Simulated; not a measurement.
# Bands of BeCl₂ along high-symmetry lines

BeCl₂, orthorhombic, space group Ibam (No. 72), a = 5.285 Å, b = 9.807 Å and c = 5.227 Å. The plot shows bands computed with LDA (a plane-wave cutoff of 420 eV and 4 × 4 × 4 k-points). Dots are the computed points. Zero is the top of the valence band.

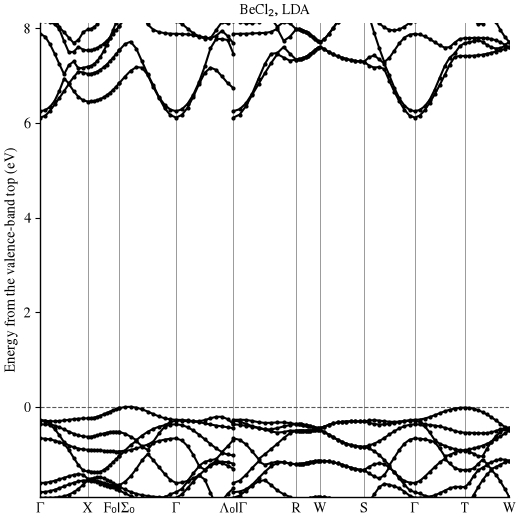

On the lines shown, the highest filled state is between Σ₀ and Γ (about 20 % of the way from Σ₀), the lowest empty one at Γ. The gap between them is 6.11 eV and indirect; the smallest vertical gap is 6.39 eV, at Γ. Gaps from LDA tend to fall short of measured ones, often by a third or more.

Run time: 9 s on 1 × NVIDIA H100 80GB HBM3 (shared by up to 6 runs) with 3 threads of AMD EPYC 7R13 (Zen 3), shared host (SCF and bands, LDA, BeCl2, 6 atoms, k-mesh 4×4×4, cutoff 420 eV).
